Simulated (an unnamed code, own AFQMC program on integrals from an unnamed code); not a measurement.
# CN (doublet): AFQMC on the coupled-cluster ladder as a free ligand, def2-TZVP

How near does AFQMC come to the top of the ladder for CN (doublet)?

Program: unnamed code, Gaussian basis, and an in-house AFQMC program on its integrals; all values are calculated. Level of theory: def2-TZVP, frozen cores. These are calculated values, not measurements.

To be run: PBE (unrestricted); r2SCAN (unrestricted); PBE0 (unrestricted); B3LYP (unrestricted); CCSD(T) on ROHF; wB97M-V (unrestricted); B2PLYP (unrestricted); CCSDT(Q) on ROHF; Phaseless AFQMC, CISD trial on ROHF; Phaseless AFQMC, single-determinant trial on ROHF; CCSD(T) on UHF; CCSDT(Q) on UHF; CCSD(T) on UHF; CCSD(T) on UHF; Phaseless AFQMC, CISD trial on UHF; Phaseless AFQMC, single-determinant trial on UHF; Free-projection AFQMC, CISD trial on UHF.

1 further run of the same task is left out (it didn't finish).

## 1. The system

The geometry is a PBE0/def2-SVP stationary point (not a proven minimum).

2 atoms, charge 0, spin multiplicity 2.

Atoms are counted from 1 here; the program's logs count them from 0.

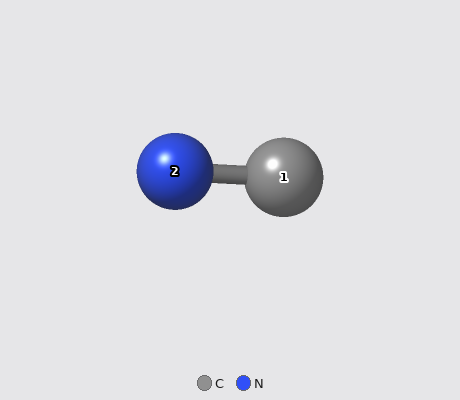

The structure; carbon grey, nitrogen blue; atoms are numbered from 1 in the order of the file.

## 2. PBE (unrestricted)

Input file in.yaml:

```yaml
crystal:
  periodic: [false, false, false]
  atoms:
    - {symbol: C, position_ang: [1.245941, -1.603530, 0.724709]}
    - {symbol: N, position_ang: [1.574859, -2.719070, 0.822291]}
basis:
  gaussian: {orbitals: def2-TZVP}
magnetization: {spin_polarized: true, initial_magnetization: 1}
hamiltonian: {xc: {name: PBE}}
output: {orbitals: {seedname: orbitals}}
```

Launch:

```console
$ dft run in.yaml --threads 2 --pin off --events-out ev --progress --plain --max-ram 11520MiB --backend cpu
```

What it wrote:

```text
Functional definition: PBE
  name "PBE"
  cite "Perdew, Burke & Ernzerhof, Phys. Rev. Lett. 77, 3865 (1996) doi:10.1103/PhysRevLett.77.3865"
  parent pbe
  parameter kappa = 0.804
  parameter beta = 0.06672455060314922
  exchange = pbe_x(kappa = kappa, mu = beta*pi^2/3)
  correlation = pbe_c(beta = beta)
335 factors; their error is unknown
mean field evaluation 1: about -2515.6224 eV, gradient 3.7e1 eV
mean field evaluation 2: about -2469.6953 eV, gradient 9.6e1 eV
mean field evaluation 4: about -2520.8486 eV, gradient 4.2e0 eV
mean field evaluation 8: about -2520.9300 eV, gradient 5.2e-2 eV
mean field evaluation 16: about -2520.9284 eV, gradient 5.1e-5 eV
mean field evaluation 32: about -2520.9284 eV, gradient 5.1e-5 eV
mean field -2520.92835080 eV, -92.6424081454 hartree, gradient 5.1e-5 eV, S^2 0.755727; 3 other end points of the search recorded, 0 dependent functions left out
reference -2520.92837434 eV, -92.6424090102 hartree; 7, 6 occupied and 55, 56 virtual orbitals, 335 factors
Total energy: -2520.92837434 eV, -92.6424090102 hartree
```

It took 0.58 s on 2 threads of AMD EPYC 7R13 (Zen 3), shared host; peak memory 0.73 GiB.

From the report: ⟨S²⟩ of the determinant 0.756 (pure doublet: 0.75).

## 3. r2SCAN (unrestricted)

in.yaml: that of step 2 with these lines changed.

```diff
@@ -8,3 +8,2 @@
 magnetization: {spin_polarized: true, initial_magnetization: 1}
-hamiltonian: {xc: {name: PBE}}
-output: {orbitals: {seedname: orbitals}}
+hamiltonian: {xc: {name: r2SCAN}}
```

The command is unchanged.

What it wrote:

```text
Functional definition: r2SCAN
  name "r2SCAN"
  cite "Furness, Kaplan, Ning, Perdew & Sun, J. Phys. Chem. Lett. 11, 8208 (2020) doi:10.1021/acs.jpclett.0c02405"
  cite "Furness, Kaplan, Ning, Perdew & Sun, J. Phys. Chem. Lett. 11, 9248 (2020) doi:10.1021/acs.jpclett.0c03077"
  parent r2scan
  parameter k0 = 0.174
  parameter k1 = 0.065
  parameter a1 = 4.9479
  exchange = r2scan_x(k0 = k0, k1 = k1, a1 = a1)
  correlation = r2scan_c
335 factors; their error is unknown
mean field evaluation 1: about -2517.9893 eV, gradient 3.4e1 eV
mean field evaluation 2: about -2481.9096 eV, gradient 8.7e1 eV
mean field evaluation 4: about -2522.3939 eV, gradient 2.7e0 eV
mean field evaluation 8: about -2522.4333 eV, gradient 1.4e-1 eV
mean field evaluation 16: about -2522.4317 eV, gradient 1.3e-4 eV
mean field -2522.43171469 eV, -92.6976557493 hartree, gradient 1.5e-5 eV, S^2 0.764178; 0 other end points of the search recorded, 0 dependent functions left out
reference -2522.43172213 eV, -92.6976560227 hartree; 7, 6 occupied and 55, 56 virtual orbitals, 335 factors
Total energy: -2522.43172213 eV, -92.6976560227 hartree
```

Wall time 0.66 s (2 threads of AMD EPYC 7R13 (Zen 3), shared host); peak memory 0.73 GiB.

From the report: ⟨S²⟩ of the determinant 0.764 (pure doublet: 0.75).

## 4. PBE0 (unrestricted)

in.yaml: that of step 3 with these lines changed.

```diff
@@ -8,2 +8,3 @@
 magnetization: {spin_polarized: true, initial_magnetization: 1}
-hamiltonian: {xc: {name: r2SCAN}}
+hamiltonian: {xc: {name: PBE0}}
+output: {orbitals: {seedname: orbitals}}
```

The command is unchanged.

What it wrote:

```text
Functional definition: PBE0
  name "PBE0"
  cite "Adamo & Barone, J. Chem. Phys. 110, 6158 (1999) doi:10.1063/1.478522"
  cite "Perdew, Burke & Ernzerhof, Phys. Rev. Lett. 77, 3865 (1996) doi:10.1103/PhysRevLett.77.3865"
  parent pbe
  parameter a = 0.25
  parameter kappa = 0.804
  parameter beta = 0.06672455060314922
  exchange = (1 - a)*pbe_x(kappa = kappa, mu = beta*pi^2/3) + a*exact_x
  correlation = pbe_c(beta = beta)
335 factors; their error is unknown
mean field evaluation 1: about -2517.3468 eV, gradient 2.9e1 eV
mean field evaluation 2: about -2498.0458 eV, gradient 7.0e1 eV
mean field evaluation 4: about -2520.6569 eV, gradient 1.5e0 eV
mean field evaluation 8: about -2520.6767 eV, gradient 3.0e-2 eV
mean field evaluation 16: about -2520.6889 eV, gradient 1.4e-5 eV
mean field -2520.68888984 eV, -92.6336081173 hartree, gradient 1.4e-5 eV, S^2 0.763725; 1 other end points of the search recorded, 0 dependent functions left out
reference -2520.68890837 eV, -92.6336087982 hartree; 7, 6 occupied and 55, 56 virtual orbitals, 335 factors
Total energy: -2520.68890837 eV, -92.6336087982 hartree
```

It took 0.39 s on 2 threads of AMD EPYC 7R13 (Zen 3), shared host; peak memory 0.73 GiB.

From the report: ⟨S²⟩ of the determinant 0.764 (pure doublet: 0.75).

## 5. B3LYP (unrestricted)

in.yaml: that of step 4 with these lines changed.

```diff
@@ -8,3 +8,2 @@
 magnetization: {spin_polarized: true, initial_magnetization: 1}
-hamiltonian: {xc: {name: PBE0}}
-output: {orbitals: {seedname: orbitals}}
+hamiltonian: {xc: {name: B3LYP}}
```

Same command.

What it wrote, cut to the lines that bear on the results:

```text
Functional definition: B3LYP
  name "B3LYP"
  cite "Stephens, Devlin, Chabalowski & Frisch, J. Phys. Chem. 98, 11623 (1994) doi:10.1021/j100096a001"
  cite "Becke, Phys. Rev. A 38, 3098 (1988) doi:10.1103/PhysRevA.38.3098"
  cite "Lee, Yang & Parr, Phys. Rev. B 37, 785 (1988) doi:10.1103/PhysRevB.37.785"
  cite "Vosko, Wilk & Nusair, Can. J. Phys. 58, 1200 (1980) doi:10.1139/p80-159"
[...]
335 factors; their error is unknown
[...]
mean field -2523.82760785 eV, -92.7489538768 hartree, gradient 1.4e-5 eV, S^2 0.758282; 1 other end points of the search recorded, 0 dependent functions left out
reference -2523.82776526 eV, -92.7489596612 hartree; 7, 6 occupied and 55, 56 virtual orbitals, 335 factors
Total energy: -2523.82776526 eV, -92.7489596612 hartree
```

Run time: 0.36 s. Hardware: 2 threads of AMD EPYC 7R13 (Zen 3), shared host; peak memory 0.73 GiB.

From the report: ⟨S²⟩ of the determinant 0.758 (pure doublet: 0.75).

## 6. CCSD(T) on ROHF

Input file in.yaml:

```yaml
crystal:
  periodic: [false, false, false]
  atoms:
    - {symbol: C, position_ang: [1.245941, -1.603530, 0.724709]}
    - {symbol: N, position_ang: [1.574859, -2.719070, 0.822291]}
basis:
  gaussian: {orbitals: def2-TZVP}
magnetization: {spin_polarized: false, initial_magnetization: 1}
correlation: {method: ccsd_t, electrons: outside_noble_gas, hamiltonian_folder: ham}
```

Launch:

```console
$ dft run in.yaml --threads 2 --pin off --events-out ev --progress --plain --max-ram 34560MiB --backend cuda --devices 0, --max-vram 37GiB
```

What it wrote, cut to the lines that bear on the results:

```text
Functional definition: HF
  name "HF"
  cite "Fock, Z. Phys. 61, 126 (1930) doi:10.1007/BF01340294"
  parent pbe
[...]
393 factors; integrals over basis functions are off by at most 1.3e-3 eV
[...]
mean field -2509.48812566 eV, -92.2219876260 hartree, gradient 7.6e-6 eV, S^2 0.750000; 6 other end points of the search recorded, 0 dependent functions left out
[...]
determinant -2509.48812566 eV, -92.2219876260 hartree, with singles and doubles -2518.47039871 eV, -92.5520800722 hartree
determinant -2509.36372655 eV, -92.2174160429 hartree, with singles and doubles -2517.35193738 eV, -92.5109773762 hartree
2 core orbitals not correlated: weight in the atoms' cores, before any rotation towards them, 1.000 or more for the frozen orbitals, at most 0.000 for the correlated occupied ones
reference -2509.48812566 eV, -92.2219876260 hartree; 5, 4 occupied and 55, 56 virtual orbitals, 393 factors
second order -8.67114016 eV of doubles, -0.07312972 eV of singles
cycle   1  -8.89124586 eV  change   -5.5e-1 eV  update   2.0e-2
[...]
cycle  12  -8.93246905 eV  change   -1.8e-6 eV  update   2.9e-6
perturbative correction -0.53443148 eV, -0.0196399948 hartree
Total energy: -2518.95502620 eV, -92.5698898038 hartree
```

It took 2.9 s on 1 × NVIDIA H100 80GB HBM3 with 2 threads of AMD EPYC 7R13 (Zen 3), shared host; peak host memory 0.84 GiB.

From the report: correlation -9.4669 eV; T1 0.057; largest double amplitude 0.08.

This run also writes the integrals to the folder ham.

## 7. wB97M-V (unrestricted)

Input file in.yaml:

```yaml
crystal:
  periodic: [false, false, false]
  atoms:
    - {symbol: C, position_ang: [1.245941, -1.603530, 0.724709]}
    - {symbol: N, position_ang: [1.574859, -2.719070, 0.822291]}
basis:
  gaussian: {orbitals: def2-TZVP}
magnetization: {spin_polarized: true, initial_magnetization: 1}
hamiltonian: {xc: {name: wB97M-V}}
output: {orbitals: {seedname: orbitals}}
```

Launch:

```console
$ dft run in.yaml --threads 2 --pin off --events-out ev --progress --plain --max-ram 11520MiB --backend cpu
```

What it wrote, cut to the lines that bear on the results:

```text
Functional definition: wB97M-V
  name "wB97M-V"
  cite "Mardirossian & Head-Gordon, J. Chem. Phys. 144, 214110 (2016) doi:10.1063/1.4952647"
  cite "Becke, J. Chem. Phys. 107, 8554 (1997) doi:10.1063/1.475007"
  cite "Vydrov & Van Voorhis, J. Chem. Phys. 133, 244103 (2010) doi:10.1063/1.3521275"
  # Of w^i u^j: cxij and so on, Table III.
[...]
  gx(w, u) = 1 - cx + cx01*u + cx10*w
  gss(w, u) = css00 + css04*u^4 + css10*w + css20*w^2 + css43*w^4*u^3
  gos(w, u) = cos00 + cos10*w + (cos20 + cos21*u)*w^2 + (cos60 + cos61*u)*w^6
[...]
      + integral(e_c_pw_mod_opposite_spin*gos(b97_w_opposite, b97_u_opposite)) + vv10(b, c)
335 factors; their error is unknown
69 factors; integrals over basis functions are off by at most 5.3e-5 eV
[...]
mean field -2523.01097527 eV, -92.7189431829 hartree, gradient 1.7e-5 eV, S^2 0.760414; 1 other end points of the search recorded, 0 dependent functions left out
reference -2523.01100191 eV, -92.7189441618 hartree; 7, 6 occupied and 55, 56 virtual orbitals, 335 factors
Total energy: -2523.01100191 eV, -92.7189441618 hartree
```

Wall time 1.8 s (2 threads of AMD EPYC 7R13 (Zen 3), shared host); peak memory 0.73 GiB.

From the report: ⟨S²⟩ of the determinant 0.760 (pure doublet: 0.75).

## 8. B2PLYP (unrestricted)

in.yaml: that of step 7 with these lines changed.

```diff
@@ -8,3 +8,3 @@
 magnetization: {spin_polarized: true, initial_magnetization: 1}
-hamiltonian: {xc: {name: wB97M-V}}
-output: {orbitals: {seedname: orbitals}}
+hamiltonian: {xc: {name: B2PLYP}}
+correlation: {electrons: outside_noble_gas}
```

Launched as before.

What it wrote, cut to the lines that bear on the results:

```text
Functional definition: B2PLYP
  name "B2PLYP"
  cite "Grimme, J. Chem. Phys. 124, 034108 (2006) doi:10.1063/1.2148954"
  cite "Becke, Phys. Rev. A 38, 3098 (1988) doi:10.1103/PhysRevA.38.3098"
  cite "Lee, Yang & Parr, Phys. Rev. B 37, 785 (1988) doi:10.1103/PhysRevB.37.785"
[...]
393 factors; integrals over basis functions are off by at most 1.3e-3 eV
[...]
mean field -2519.00205763 eV, -92.5716181771 hartree, gradient 2.6e-6 eV, S^2 0.789135; 2 other end points of the search recorded, 0 dependent functions left out
2 core orbitals not correlated: weight in the atoms' cores, before any rotation towards them, 1.000 or more for the frozen orbitals, at most 0.000 for the correlated occupied ones
reference -2519.00215989 eV, -92.5716219348 hartree; 5, 4 occupied and 55, 56 virtual orbitals, 393 factors
second order -11.15621266 eV of doubles, -0.00000000 eV of singles
Total energy: -2522.01433730 eV, -92.6823174132 hartree
```

Run time: 0.52 s. Hardware: 2 threads of AMD EPYC 7R13 (Zen 3), shared host; peak memory 0.73 GiB.

From the report: ⟨S²⟩ of the determinant 0.789 (pure doublet: 0.75).

## 9. CCSDT(Q) on ROHF

Input file in.yaml:

```yaml
crystal:
  periodic: [false, false, false]
  atoms:
    - {symbol: C, position_ang: [1.245941, -1.603530, 0.724709]}
    - {symbol: N, position_ang: [1.574859, -2.719070, 0.822291]}
basis:
  gaussian: {orbitals: def2-TZVP}
magnetization: {spin_polarized: false, initial_magnetization: 1}
correlation: {method: ccsdt_q, electrons: outside_noble_gas}
```

Launch:

```console
$ dft run in.yaml --threads 2 --pin off --events-out ev --progress --plain --max-ram 34560MiB --backend cuda --devices 0, --max-vram 37GiB
```

What it wrote, cut to the lines that bear on the results:

```text
Functional definition: HF
  name "HF"
  cite "Fock, Z. Phys. 61, 126 (1930) doi:10.1007/BF01340294"
  parent pbe
[...]
742 factors; integrals over basis functions are off by at most 1.9e-7 eV
[...]
mean field -2509.48812992 eV, -92.2219877823 hartree, gradient 6.0e-6 eV, S^2 0.750000; 6 other end points of the search recorded, 0 dependent functions left out
[...]
determinant -2509.48812992 eV, -92.2219877823 hartree, with singles and doubles -2518.47040661 eV, -92.5520803624 hartree
determinant -2509.36373060 eV, -92.2174161916 hartree, with singles and doubles -2517.35194708 eV, -92.5109777326 hartree
2 core orbitals not correlated: weight in the atoms' cores, before any rotation towards them, 1.000 or more for the frozen orbitals, at most 0.000 for the correlated occupied ones
reference -2509.48812992 eV, -92.2219877823 hartree; 5, 4 occupied and 55, 56 virtual orbitals, 742 factors
second order -8.67114578 eV of doubles, -0.07312976 eV of singles
cycle   1  -8.33678502 eV  change    4.1e-1 eV  update   1.3e-1
[...]
cycle  22  -9.48456304 eV  change   -2.6e-7 eV  update   2.6e-7
perturbative correction -0.04745890 eV, -0.0017440824 hartree
Total energy: -2519.02015186 eV, -92.5722831275 hartree
```

Wall time 3.8 s (1 × NVIDIA H100 80GB HBM3 with 2 threads of AMD EPYC 7R13 (Zen 3), shared host); peak host memory 0.88 GiB.

From the report: correlation -9.5320 eV; T1 0.060; largest double amplitude 0.09.

## 10. Phaseless AFQMC, CISD trial on ROHF

It reads the integrals that the CCSD(T) run on this determinant wrote.

Launch:

```console
$ afqmc ham --method phaseless --trial cisd --walkers 4000 --populations 20 --least-time 60 --time-step 0.005 --steps-per-block 50 --equilibration-blocks 56 --max-blocks 4000 --target-error 0.00018 --factor-cut 1e-05 --start spin_pure --seed 6665 --release-times 0.24,0.51,0.99,1.62,2.4 --release-step 0.03 --release-every 3 --taylor-order 6
```

What it wrote:

```text
orbitals 60  electrons 5 4  factors 393 of 393
reference energy -92.22198763 Eh
CCSD correlation -0.32826223 Eh in 15 cycles, weight of the determinant in the CISD state 0.8337
energy of the start -92.550236 Eh
 block  time / (1/Eh)  mean weight  energy / Eh
     1     0.250  0.9995  -92.549960
     2     0.500  0.9996  -92.555754
     3     0.750  1.0001  -92.559661
     4     1.000  0.9998  -92.563362
     5     1.250  0.9997  -92.565097
     6     1.500  1.0000  -92.565423
     7     1.750  0.9999  -92.569333
     8     2.000  0.9997  -92.569223
     9     2.250  1.0003  -92.570743
    10     2.500  0.9997  -92.569345
    13     3.250  0.9999  -92.570756
    25     6.250  0.9997  -92.570697
    37     9.250  1.0004  -92.571959
    49    12.250  1.0001  -92.569751
    61    15.250  1.0001  -92.573101
    73    18.250  1.0001  -92.569213
    85    21.250  0.9998  -92.569828
    97    24.250  0.9998  -92.569566
   109    27.250  1.0000  -92.572036
   121    30.250  0.9998  -92.570038
   133    33.250  1.0006  -92.565790
   145    36.250  1.0002  -92.569452
   157    39.250  0.9996  -92.568965
   169    42.250  0.9999  -92.567167
   181    45.250  1.0001  -92.569066
   193    48.250  1.0000  -92.572433
   205    51.250  1.0000  -92.569472
   217    54.250  0.9999  -92.571582
   229    57.250  0.9997  -92.569649
   241    60.250  1.0002  -92.567992
   253    63.250  0.9998  -92.568526
   265    66.250  0.9999  -92.572206
   277    69.250  1.0000  -92.569594
   289    72.250  1.0008  -92.569523
   301    75.250  0.9997  -92.567351
   313    78.250  1.0002  -92.568016
   325    81.250  0.9996  -92.569450
   337    84.250  1.0000  -92.571875
   349    87.250  1.0002  -92.568777
   361    90.250  0.9999  -92.569471
   373    93.250  0.9994  -92.568573
   385    96.250  1.0001  -92.571673
   397    99.250  1.0002  -92.569230
   409   102.250  0.9998  -92.572737
   421   105.250  0.9999  -92.568833
   433   108.250  1.0001  -92.570263
   445   111.250  1.0004  -92.567785
   457   114.250  0.9998  -92.570047
   469   117.250  1.0004  -92.569937
   481   120.250  1.0001  -92.571553
error from the spread of 20 populations
released: time / (1/Eh)  energy / Eh  error  mean overlap
  0.24  -92.570733  0.000137  0.9973
  0.51  -92.572042  0.000561  0.9947
  0.99  -92.571833  0.000124  0.9916
  1.62  -92.571507  0.000359  0.9888
  2.40  -92.573143  0.000362  0.9794
energy -92.569852 +/- 0.000142 Eh
```

Energy -2518.9540 ± 0.0039 eV. Caveats: constraint bias not in the error.

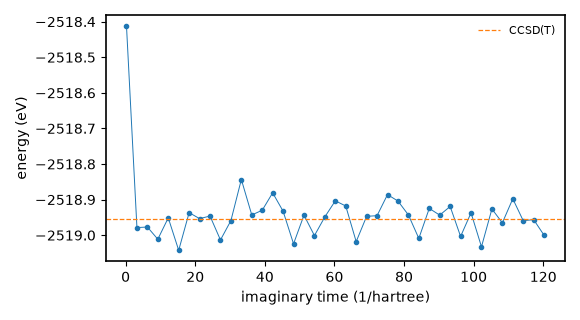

Block energies along the walk.

## 11. Phaseless AFQMC, single-determinant trial on ROHF

It reads the integrals that the CCSD(T) run on this determinant wrote.

Launch:

```console
$ afqmc ham --method phaseless --trial hf --walkers 4000 --populations 20 --least-time 40 --time-step 0.005 --steps-per-block 20 --equilibration-blocks 224 --max-blocks 4000 --target-error 0.0009000000000000001 --factor-cut 1e-05 --start spin_pure --seed 9032 --taylor-order 6
```

What it wrote:

```text
orbitals 60  electrons 5 4  factors 393 of 393
reference energy -92.22198763 Eh
CCSD correlation -0.32826223 Eh in 15 cycles, weight of the determinant in the CISD state 0.8337
energy of the start -92.221988 Eh
 block  time / (1/Eh)  mean weight  energy / Eh
     1     0.100  1.0015  -92.317202
     2     0.200  1.0028  -92.377685
     3     0.300  1.0024  -92.419557
     4     0.400  1.0022  -92.448454
     5     0.500  1.0016  -92.471586
     6     0.600  1.0013  -92.491450
     7     0.700  1.0010  -92.499003
     8     0.800  1.0007  -92.510150
     9     0.900  1.0002  -92.521961
    10     1.000  1.0004  -92.530385
    16     1.600  1.0001  -92.547768
    31     3.100  0.9996  -92.559191
    46     4.600  1.0000  -92.564251
    61     6.100  1.0001  -92.566032
    76     7.600  1.0000  -92.572643
    91     9.100  1.0003  -92.582577
   106    10.600  0.9999  -92.553347
   121    12.100  1.0000  -92.561135
   136    13.600  1.0003  -92.556933
   151    15.100  1.0004  -92.573326
   166    16.600  1.0003  -92.558825
   181    18.100  1.0004  -92.562013
   196    19.600  1.0004  -92.566898
   211    21.100  1.0002  -92.553699
   226    22.600  0.9996  -92.564685
   241    24.100  0.9998  -92.570862
   256    25.600  0.9996  -92.564877
   271    27.100  0.9998  -92.575242
   286    28.600  0.9999  -92.575067
   301    30.100  1.0001  -92.558955
   316    31.600  0.9997  -92.572695
   331    33.100  0.9999  -92.560471
   346    34.600  0.9997  -92.554782
   361    36.100  0.9998  -92.569972
   376    37.600  1.0001  -92.567467
   391    39.100  1.0005  -92.562838
   406    40.600  1.0000  -92.567172
   421    42.100  1.0000  -92.568754
   436    43.600  0.9998  -92.571868
   451    45.100  0.9998  -92.562785
   466    46.600  0.9996  -92.567741
   481    48.100  1.0006  -92.561511
   496    49.600  1.0004  -92.567691
   511    51.100  1.0004  -92.557332
   526    52.600  0.9998  -92.555527
   541    54.100  0.9999  -92.562129
   556    55.600  1.0003  -92.577836
   571    57.100  0.9997  -92.557963
   586    58.600  0.9997  -92.562991
   601    60.100  1.0006  -92.563063
   616    61.600  1.0002  -92.574127
   631    63.100  0.9998  -92.557510
error from the spread of 20 populations
energy -92.565058 +/- 0.000889 Eh
```

Energy -2518.8235 ± 0.0242 eV. Caveats: constraint bias not in the error.

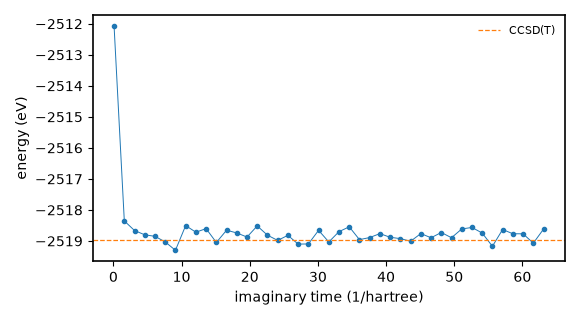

Block energies along the walk.

(Part 1 of 2 ends here.)
